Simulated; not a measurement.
# Heat capacity of Os from its phonons

Os, cubic, space group Fm3̄m (No. 225), a = 3.821 Å. The phonons behind the curve were computed with PBEsol from force constants that density-functional perturbation theory gave on 4 × 4 × 4 wavevectors (a plane-wave cutoff of 420 eV and 20 × 20 × 20 k-points), at the computed lattice constants.

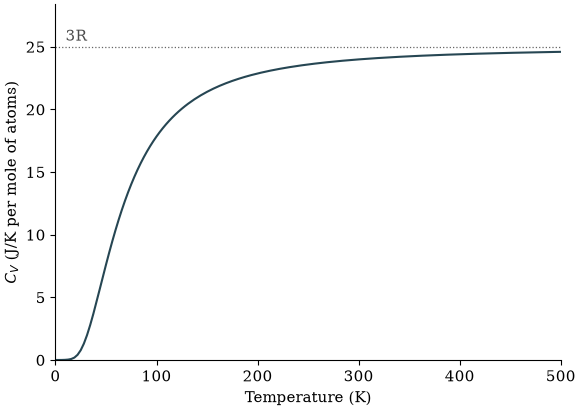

At 300 K the heat capacity is 24.0 J/K per mole of atoms, 96 % of the classical 3R = 24.9. Half of 3R is reached at 68 K and 90 % at 181 K. The highest phonon frequency is 188 cm⁻¹, which corresponds to 271 K: far below that temperature the stiffest modes are hardly excited. All of this is harmonic, at constant volume.

This is not the usual form of Os, which has the space group P6₃/mmc.

Cost of the run (DFPT phonons, PBEsol, Os, 1 atom, k-mesh 20×20×20, cutoff 420 eV, q-mesh 4×4×4): 2 min of wall time on 4 threads of Intel Xeon at 2.80GHz (Skylake/Cascade Lake), shared host.
